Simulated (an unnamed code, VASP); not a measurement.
## CaFeSO in two plane-wave programs

One calculation is typed for both programs; each brings its own data sets and cutoff. How far apart do they land?

Calculated with the unnamed code; plane waves, with VASP 6.6.1 beside it; band structure at PBE, band structure at r2SCAN and band structure at LDA, DFT+U.

In doubt: warnings of the run leave room for a lower electronic state, so energies may not be the lowest and differences between runs may mislead.

## Step 1: The structure

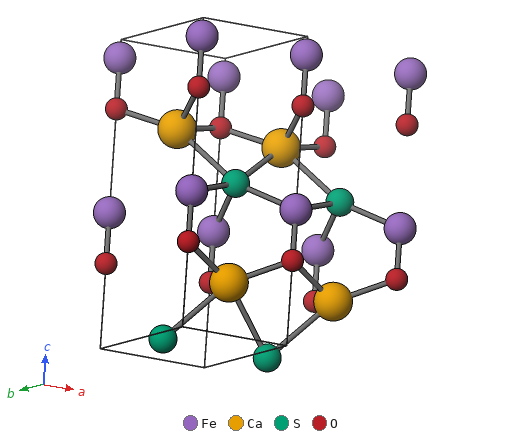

The starting structure, seen from a free direction (iron purple, calcium orange, sulfur teal, oxygen red). 2×1×1 cells are drawn. Some periodic images of atoms are drawn too.

## Step 2: unnamed code: band structure, PBE

The unnamed code runs on its default PAW (the set named soft_2) files.

The same path points are solved in both programs, so levels can be compared one by one.

The input, input.yaml:

```yaml
crystal:
  lattice:
    - [3.7519, 0.0, 0.0]
    - [-1.87595, 3.2492407125, 0.0]
    - [0.0, 0.0, 11.349]
  atoms:
    - { symbol: Fe, position: [0.0, 0.0, 0.94016], spin: 3.0 }
    - { symbol: Fe, position: [0.0, 0.0, 0.44016], spin: -3.0 }
    - { symbol: Ca, position: [0.6666666667, 0.3333333333, 0.20707] }
    - { symbol: Ca, position: [0.3333333333, 0.6666666667, 0.70707] }
    - { symbol: S, position: [0.3333333333, 0.6666666667, 0.02821] }
    - { symbol: S, position: [0.6666666667, 0.3333333333, 0.52821] }
    - { symbol: O, position: [0.0, 0.0, 0.7756] }
    - { symbol: O, position: [0.0, 0.0, 0.2756] }
hamiltonian:
  xc: pbe
  pseudopotentials: { kind: paw }
magnetization:
  spin_polarized: true
kpoints:
  mp_grid: { grid: [6, 6, 2] }
  band_path:
    path:
      - [0.0, 0.0, 0.0]
      - [0.14286, 0.0, 0.0]
      - [0.28571, 0.0, 0.0]
      - [0.5, 0.0, 0.0]
      - [0.47619, 0.04762, 0.0]
      - [0.40476, 0.19048, 0.0]
      - [0.35714, 0.28571, 0.0]
      - [0.28571, 0.28571, 0.0]
      - [0.19048, 0.19048, 0.0]
      - [0.04762, 0.04762, 0.0]
      - [0.0, 0.0, 0.0]
      - [0.0, 0.0, 0.14286]
      - [0.0, 0.0, 0.35714]
      - [0.0, 0.0, 0.5]
      - [0.14286, 0.0, 0.5]
      - [0.28571, 0.0, 0.5]
      - [0.5, 0.0, 0.5]
      - [0.47619, 0.04762, 0.5]
      - [0.40476, 0.19048, 0.5]
      - [0.35714, 0.28571, 0.5]
      - [0.33333, 0.33333, 0.5]
      - [0.19048, 0.19048, 0.5]
      - [0.09524, 0.09524, 0.5]
      - [0.5, 0.0, 0.5]
      - [0.5, 0.0, 0.35714]
      - [0.5, 0.0, 0.14286]
      - [0.5, 0.0, 0.0]
      - [0.33333, 0.33333, 0.14286]
      - [0.33333, 0.33333, 0.28571]
      - [0.33333, 0.33333, 0.5]
    npoints: 1
scf:
  occupations: { method: gaussian, width: 0.03 }
  n_extra_bands: 15
output:
  forces: true
  stress: true
  eigenvalues: true
```

Command:

```console
dft run input.yaml --threads 4 --pin off --max-ram 9216MiB --backend cpu --events-out ev --progress --plain --runs-dir out
```

Numbers of over 12 decimals in the logs are rounded to 6 here.

What it wrote:

```text
scf.n_extra_bands = 15 over 38 filled bands (N_el = 76.0): the run solves 53 bands
Engine: dft, x86_64-unknown-linux-gnu
Pseudopotentials: kind: paw
Pseudopotential: Fe, paw, valence charge 16, recommended cutoff 420 eV (normal), Fe.paw
Pseudopotential: Ca, paw, valence charge 10, recommended cutoff 420 eV (normal), Ca.paw
Pseudopotential: S, paw, valence charge 6, recommended cutoff 420 eV (normal), S.paw
Pseudopotential: O, paw, valence charge 6, recommended cutoff 420 eV (normal), O.paw
Functional definition: PBE
  parameter kappa = 0.804
  parameter beta = 0.066725
  exchange = pbe_x(kappa = kappa, mu = beta*pi^2/3)
  correlation = pbe_c(beta = beta)
Crystal: 8 atoms, lattice volume = 138.354 Å³
Basis set: ecut = 420 eV, 2725 PW (Γ), exchange–correlation on 54×54×160 points (8 copies of the dense FFT grid, shifted against one another)
Bands: 53, of which v1, the nominal top of the filled ones, is band 38 counted from 1 (37 counted from 0)
Symmetry: 6 space group operations
Space group: P3m1 (ITA 156), of the structure as read, at distance tolerance 5.2e-5 Å
Magnetic group: BNS 186.206 (UNI 1436), of the structure as read, at distance tolerance 5.2e-5 Å
k-points: 14 of 72 (time reversal used)
Non-local potential: Fe, projectors of the file, l = 0: 3, l = 1: 2, l = 2: 3, l = 3: 1
Non-local potential: Ca, projectors of the file, l = 0: 3, l = 1: 2, l = 2: 2
Non-local potential: S, projectors of the file, l = 0: 2, l = 1: 2, l = 2: 2
Non-local potential: O, projectors of the file, l = 0: 2, l = 1: 2, l = 2: 1
PAW form: soft (Blöchl's): semilocal exchange-correlation on the pseudo side does not see the compensation charge
PAW one-centre angular grid: Fe, 590 points (default); XC on 64 Gauss nodes
PAW one-centre angular grid: Ca, 110 points (default); XC on 64 Gauss nodes
PAW one-centre angular grid: S, 110 points (default); XC on 64 Gauss nodes
PAW one-centre angular grid: O, 110 points (default); XC on 64 Gauss nodes
Initial density: superposition of atomic densities (chi_scale 0.1, normalization cell, long waves kept (reshape's long-wave potential 0.13 eV rms))
Starting moments: Σ|m| = 6 μB on 2 of 8 sites
Starting magnetic order: altermagnet, g-wave, bulk spin-momentum locking; spin-degenerate planes through Γ normal to [0 0 1], [1 -1 0], [1 2 0], [2 1 0] of the run's lattice
Initial wavefunctions: pseudopotential atomic-orbital guess
Functional: x = pbe(κ = 0.804, μ = 0.219515), c = pbe(β = 0.066725)
SCF iter   1: F=—  HF=-15543.195134 eV  |F-HF|=—  |Δ(HF+E_count)|=         —  Δρ=5.56e-2 (↑5.56e-2 ↓5.56e-2)  dr2=1.12e1  dr2_m=2.04e0  M=0.000 μB ∫|m|=7.863 μB  β_m=0.30  ethr=3.10e-3  ⟨swp⟩=7.6  Hψ=6655  notcnv=0  defer=44
Mixer restart at iter 1: flushing history
preconditioner: auto → Kerker (q_TF=auto, 2.469 Å⁻¹)  [metal: Δε(μ)=0.008 eV  Ē_g=8.349 eV  σ=0.030 eV  W_gap=0.15  n_scr=38 (ndim 8)  ℏωp=20.9 eV  f_vac=0.000  D(μ)=2.73/eV (n_scr^D=6)]
spin=Collinear: Kerker preconditioning applied to the charge; magnetization (m = ρ↑ − ρ↓) channel mixes plain (no charge-response kernel on spin).
SCF iter   2: F=—  HF=-15541.979220 eV  |F-HF|=—  |Δ(HF+E_count)|=    1.22e0  Δρ=3.48e-2 (↑3.48e-2 ↓3.48e-2)  dr2=3.86e0  dr2_m=1.10e0  M=0.000 μB ∫|m|=7.902 μB  β_m=0.50  ethr=3.10e-3  ⟨swp⟩=2.1  Hψ=2470  notcnv=0  defer=282
preconditioner: auto → Resta (q_TF=auto, 2.469 Å⁻¹)  ε∞=4.6  [insulator: Δε(μ)=0.118 eV  Ē_g=12.498 eV  σ=0.030 eV  W_gap=0.57  n_scr=38 (ndim 8)  ℏωp=23.6 eV  f_vac=0.000  D(μ)=3.34/eV (n_scr^D=24)  ε∞_Penn≈4.6]
spin=Collinear: Resta preconditioning applied to the charge; magnetization (m = ρ↑ − ρ↓) channel mixes plain (no charge-response kernel on spin).
SCF iter   3: F=—  HF=-15541.471588 eV  |F-HF|=—  |Δ(HF+E_count)|=   5.08e-1  Δρ=1.34e-2 (↑1.34e-2 ↓1.34e-2)  dr2=1.11e0  dr2_m=5.13e-2  M=0.000 μB ∫|m|=7.896 μB  β_m=0.52  ethr=3.10e-3  ⟨swp⟩=2.2  Hψ=2375  notcnv=0  defer=282
SCF iter   4: F=—  HF=-15541.530183 eV  |F-HF|=—  |Δ(HF+E_count)|=   5.86e-2  Δρ=5.12e-3 (↑5.12e-3 ↓5.12e-3)  dr2=1.55e-1  dr2_m=9.42e-3  M=-0.001 μB ∫|m|=7.930 μB  β_m=0.60  ethr=1.45e-3  ⟨swp⟩=2.6  Hψ=2282  notcnv=0  defer=262
SCF iter   5: F=—  HF=-15541.506707 eV  |F-HF|=—  |Δ(HF+E_count)|=         —  Δρ=3.74e-3 (↑3.74e-3 ↓3.61e-3)  dr2=8.82e-2  dr2_m=3.86e-3  M=0.002 μB ∫|m|=7.935 μB  β_m=0.60  ethr=2.04e-4  ⟨swp⟩=2.4  Hψ=2173  notcnv=0  defer=254
SCF iter   6: F=—  HF=-15541.509324 eV  |F-HF|=—  |Δ(HF+E_count)|=   2.62e-3  Δρ=1.36e-3 (↑1.18e-3 ↓1.36e-3)  dr2=1.24e-2  dr2_m=3.90e-4  M=-0.004 μB ∫|m|=7.939 μB  β_m=0.72  ethr=1.16e-4  ⟨swp⟩=2.0  Hψ=1939  notcnv=0  defer=254
SCF iter   7: F=—  HF=-15541.512398 eV  |F-HF|=—  |Δ(HF+E_count)|=   3.07e-3  Δρ=1.25e-3 (↑6.56e-4 ↓1.25e-3)  dr2=5.39e-3  dr2_m=2.46e-4  M=0.016 μB ∫|m|=7.940 μB  β_m=0.72  ethr=1.64e-5  ⟨swp⟩=2.0  Hψ=2295  notcnv=0  defer=254
SCF iter   8: F=—  HF=-15541.513050 eV  |F-HF|=—  |Δ(HF+E_count)|=   6.51e-4  Δρ=9.55e-4 (↑9.55e-4 ↓5.10e-4)  dr2=3.26e-3  dr2_m=1.33e-4  M=-0.013 μB ∫|m|=7.940 μB  β_m=0.65  ethr=7.09e-6  ⟨swp⟩=2.1  Hψ=2111  notcnv=0  defer=254
[...]
SCF iter   6: F=-15541.531564 eV  HF=-15541.531564 eV  |F-HF|=2.27e-8  |Δ(HF+E_count)|=  1.62e-10  Δρ=3.50e-6 (↑2.83e-6 ↓3.50e-6)  dr2=3.19e-8  dr2_m=6.33e-9  M=0.000 μB ∫|m|=7.917 μB  ethr=4.19e-11  ⟨swp⟩=1.0  Hψ=8690  notcnv=0
SCF 2 converged in 6 iterations: F = -15541.531564 eV  dr2 = 3.19e-8
Initial wavefunctions: those read from a saved state, or passed on in memory by an earlier step or the calling program
iter 1 solved again at ethr=4.20e-11 eV; its pass at ethr=3.10e-3 eV (dr2=3.19e-8 eV) is discarded
SCF iter   1: F=—  HF=-15541.531564 eV  |F-HF|=—  |Δ(HF+E_count)|=         —  Δρ=3.50e-6 (↑2.83e-6 ↓3.50e-6)  dr2=3.19e-8  dr2_m=6.33e-9  M=0.000 μB ∫|m|=7.917 μB  β_m=0.30  ethr=4.20e-11  ⟨swp⟩=2.0  Hψ=8009  notcnv=0
preconditioner: auto → Resta (q_TF=auto, 2.469 Å⁻¹)  ε∞=4.5  [insulator: Δε(μ)=0.113 eV  Ē_g=12.675 eV  σ=0.030 eV  W_gap=0.99  n_scr=38 (ndim 8)  ℏωp=23.6 eV  f_vac=0.022  D(μ)=0.08/eV (n_scr^D=0)  ε∞_Penn≈4.5]
spin=Collinear: Resta preconditioning applied to the charge; magnetization (m = ρ↑ − ρ↓) channel mixes plain (no charge-response kernel on spin).
SCF iter   2: F=-15541.531564 eV  HF=-15541.531564 eV  |F-HF|=8.15e-9  |Δ(HF+E_count)|=   4.68e-9  Δρ=2.38e-6 (↑2.38e-6 ↓2.09e-6)  dr2=1.47e-8  dr2_m=4.18e-9  M=0.000 μB ∫|m|=7.917 μB  ethr=4.20e-11  ⟨swp⟩=8.7  Hψ=10504  notcnv=0
SCF 3 converged in 2 iterations: F = -15541.531564 eV  dr2 = 1.47e-8
Symmetry: 1 space group operations
k-points: 40 of 72 (time reversal used)
iter 1 solved again at ethr=2.63e-11 eV; its pass at ethr=1.32e-6 eV (dr2=2.00e-8 eV) is discarded
SCF iter   1: F=—  HF=-15541.531564 eV  |F-HF|=—  |Δ(HF+E_count)|=         —  Δρ=2.38e-6 (↑2.38e-6 ↓2.09e-6)  dr2=1.47e-8  dr2_m=4.18e-9  M=0.000 μB ∫|m|=7.917 μB  ethr=2.63e-11  ⟨swp⟩=1.0  Hψ=45849  notcnv=0
spin=Collinear: Resta preconditioning applied to the charge; magnetization (m = ρ↑ − ρ↓) channel mixes plain (no charge-response kernel on spin).
SCF iter   2: F=—  HF=-15541.530699 eV  |F-HF|=—  |Δ(HF+E_count)|=   8.65e-4  Δρ=1.79e-3 (↑1.78e-3 ↓1.79e-3)  dr2=4.74e-3  dr2_m=4.36e-4  M=0.000 μB ∫|m|=7.915 μB  ethr=1.32e-6  ⟨swp⟩=1.0  Hψ=20207  notcnv=0
SCF iter   3: F=—  HF=-15541.531615 eV  |F-HF|=—  |Δ(HF+E_count)|=   9.16e-4  Δρ=2.31e-4 (↑2.29e-4 ↓2.31e-4)  dr2=1.57e-4  dr2_m=2.31e-5  M=-0.000 μB ∫|m|=7.916 μB  ethr=1.32e-6  ⟨swp⟩=1.0  Hψ=12224  notcnv=0
SCF iter   4: F=—  HF=-15541.531655 eV  |F-HF|=—  |Δ(HF+E_count)|=   3.97e-5  Δρ=3.93e-5 (↑3.86e-5 ↓3.93e-5)  dr2=7.22e-6  dr2_m=3.00e-7  M=-0.000 μB ∫|m|=7.916 μB  ethr=2.73e-7  ⟨swp⟩=1.0  Hψ=10225  notcnv=0
an SCF along what the orbitals of the run's state read of its open shells (or to have them read: on a GPU, or by another smearing), with 5 of the crystal's symmetry operations given up (40 k-points in place of 14), reached no lower state that the run goes on to. This is no proof of a minimum
WARN: an SCF from ferromagnetic starting moments (-3.35, -3.35, 0.00, 0.00, 0.00, 0.00, 0.00, 0.00 Bohr magnetons, atom by atom) was not made, by what the run has read of turns of its moments that order reads lower: the deck asks for what bars it, or types moments that do (magnetization.spin_polarized, in the input reference, names some of the keys), or the run goes by scf.lower_state_search: light, the default, which as a rule tries one only behind a close that has lost an order of both signs, or on which an open d or half-filled 4f shell of a PAW file has lost a moment that was set nearer to Hund's than to what is left; [rest of the remark cut]
NSCF: frozen V_eff on 30 k-points
SCF converged after 2 iterations
Magnetization: 0.0000 μB (38.0000 up, 38.0000 down)
Absolute magnetization: 7.9193 μB (∫|ρ↑−ρ↓|, with the PAW one-centre terms)
Spin contamination: 4.0214 ħ² per cell (⟨S²⟩ above its minimum at these occupations)
Per-site moments (μB) at R_I (Å): [(2.964241, 0.770381469), (-2.964218, 0.770381469), (-0.00143471, 0.949390), (0.00143402, 0.949390), (0.158920, 0.984036), (-0.158913, 0.984036), (0.152339, 0.770381469), (-0.152341, 0.770381469)]
Free energy (F): -15541.531564 eV
Harris-Foulkes:  -15541.531564 eV  (|F-HF|=8.15e-9)
Internal energy: -15541.531527 eV  (E = F + TS)
E sigma→0 (E₀):  -15541.531545 eV
Entropy (-TS):   -0.000037 eV (-0.005 meV/atom)
Fermi energy:    8.950310 eV
--- Per-component energies (eV) ---
  E_band       = -986.340264
  E_kinetic    = 1809.396381
  E_local      = -8739.503811  (includes V_loc(G=0)·N_el)
  E_nonlocal   = 733.870089
  E_hartree    = 3516.623346
  E_xc         = -849.493156
  E_vxc        = -1005.592636  (∫ρ·V_xc dr)
  E_paw        = -5973.128397  (= ΣΔE_a)
  E_vpaw       = -817.766089  (= ΣTr[D̂ρ^β])
  E_aug_tail   = 0.006544  (compensation charges beyond the density's cutoff)
  E_ewald      = -6039.302523
  E_smearing   = -0.000037  (= −TS)
  E_closure    = -0.000000  (closes the sum)
  Σ components = -15541.531564   (vs F -15541.531564, Δ=0.00e0)
--- Forces (eV/Å), atoms counted from 1 ---
  atom   1  Fe     0.00000000     0.09278836     0.19807202
  atom   2  Fe     0.00000000    -0.09282209     0.19799935
  atom   3  Ca     0.00000000    -0.00047881    -0.07249117
  atom   4  Ca     0.00000000     0.00047320    -0.07259542
  atom   5  S      0.00000000    -0.03656869    -0.32831458
  atom   6  S      0.00000000     0.03659325    -0.32831406
  atom   7  O      0.00000000    -0.04674730     0.20284045
  atom   8  O      0.00000000     0.04677094     0.20285012
  max |Σ_I F_I| component: 4.67e-5 eV/Å
--- Stress (GPa, compression-positive) ---
        0.113412       0.000000       0.000000
        0.000000      -0.262502      -0.000028
        0.000000      -0.000013      -1.000527
  P = ⅓ Tr σ = -0.3832 GPa (-3.832 kbar)
--- Band table (eV; the first three rows and the last of 52) ---
  k-point 0 ↑: bands = [... 34 lower, 7.9395, 8.4850, 8.5567, 8.8852, 9.0579, 10.0512, 10.4741, 10.7975, ... 11 higher]
  k-point 1 ↑: bands = [... 34 lower, 7.8802, 8.4841, 8.5474, 8.9004, 9.0648, 10.0443, 10.4713, 10.7910, ... 11 higher]
  k-point 2 ↑: bands = [... 34 lower, 7.5705, 8.0473, 8.2530, 8.7251, 9.1060, 9.7622, 10.3593, 10.6736, ... 11 higher]
  k-point 25 ↓: bands = [... 34 lower, 6.7284, 7.2027, 7.5426, 8.6276, 9.1954, 9.3186, 9.7844, 10.3018, ... 11 higher]
```

It took 45 s on 4 threads of Intel Xeon 6975P-C (Granite Rapids), shared host; peak memory 1.6 GiB; 2.9 min of CPU time.

In the SCF lines HF is the Harris–Foulkes energy and dr2 the Hartree energy of the density residual, in eV; the loop may stop once dr2 is under the threshold and the program's other checks hold. Hψ counts applications of the Hamiltonian.

(Continued in part 2 of 3.)

[Lines on the potential files, build, host, timing and source positions are cut from VASP's logs without a mark.]

[Logs are printed without paths, hosts, clocks, repeated set-up lines and the standing remarks that a program may print on its own settings, such as how far it seeks lower states.]

[Hosts, paths, dates, database ids (printed as entryN), source tags and the programs' standing remarks are cut or masked in the printed files.]
